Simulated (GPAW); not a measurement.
# A resonance of the S K edge of WS2 (Tungstenite, R3m) against bond length

The cell was scaled uniformly, with the atoms at fixed fractional places, and the S K spectrum of atom 2 (3 W at 2.42 Å (pyramidal, site symmetry 3m) at V × 1) was computed each time (GPAW, LDA, full core hole (charged cell), 9-atom cell with 5.5 Å between holes, 5×5×4 k points, dipole transitions, Gaussian full width 0.9 eV up to 4 eV, rising linearly to 3.5 eV at 25 eV, without spin-orbit coupling). One of the maxima over 12 eV that can be followed through the series is drawn at random; its energy counts from each run's own zero, the lowest empty level, and is refined by a parabola through three grid points.

| volume | nearest distance R (Å) | maximum (eV) |
| --- | --- | --- |
| V × 0.94 | 2.366 | ? |
| V × 0.97 | 2.391 | 19.39 |
| V × 1 | 2.415 | 19.13 |
| V × 1.03 | 2.439 | 18.91 |
| V × 1.06 | 2.463 | 18.74 |

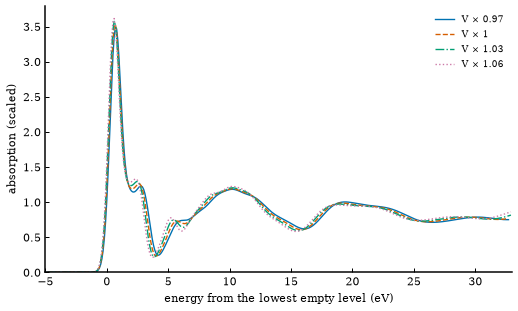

The spectra of the runs whose value is given.

**Question.** A scattering resonance should follow E = a + b/R². Fit this to the given rows and predict the maximum at V × 0.94.

With x = 1/R²: 0.17492, 0.17146, 0.16810 and 0.16484 Å⁻², mean 0.16983; the mean of E is 19.042 eV. Σ(x − x̄)(E − Ē) = 0.00365 and Σ(x − x̄)² = 5.646e-05, so b = 64.7 eV Å² and a = 19.042 − 64.7 × 0.16983 = 8.06 eV. The line passes the given rows within 0.02 eV. At R = 2.366 Å, x = 0.17864 and E = 19.61 eV. The run gives 19.69 eV: the extrapolation misses by -0.08 eV, against a total move of 0.95 eV over the series. The offset a shouldn't be read as the rule's energy origin: the zero itself moves with volume. Over so small a range of R any smooth trend fits this form. The crystal has 2 inequivalent S sites and not all are shown here, while a measurement adds them all. The holes are only 5.5 Å apart, so the shape is probably not converged with cell size; no larger cell was run here.

Wall times in the study that this comes from, which may hold more runs than are used here (GPAW, LDA, WS2, cutoff 430 eV), all on 4 MPI ranks of Arm Neoverse V1, shared host:

| run | atoms | k-mesh | spectrum's k-mesh | empty bands | core hole | wall time |
| --- | --- | --- | --- | --- | --- | --- |
| SCF | 3 | 9×9×9 | – | – | – | 46 s |
| core-level spectrum | 9 | 4×4×3 | 5×5×4 | 113 | FCH | 2.9 min |
| core-level spectrum | 9 | 4×4×3 | 5×5×4 | 107 | FCH | 2.7 min |
| core-level spectrum | 9 | 4×4×3 | 5×5×4 | 110 | FCH | 2.7 min |
| core-level spectrum | 9 | 4×4×3 | 5×5×4 | 116 | FCH | 2.9 min |
| core-level spectrum | 9 | 4×4×3 | 5×5×4 | 119 | FCH | 3.1 min |

[Hosts, paths, dates, database ids (printed as entryN), source tags and the programs' standing remarks are cut or masked in the printed files.]

[Lists of maxima count a maximum above −3 eV only where it reaches 4 % of the highest in the window and stands out from its surroundings by 2 % of it (1.5 % where it reaches 55 %); shoulders and weaker maxima are passed over, and of the rest the first, up to two pre-edge ones and the few strongest are named.]
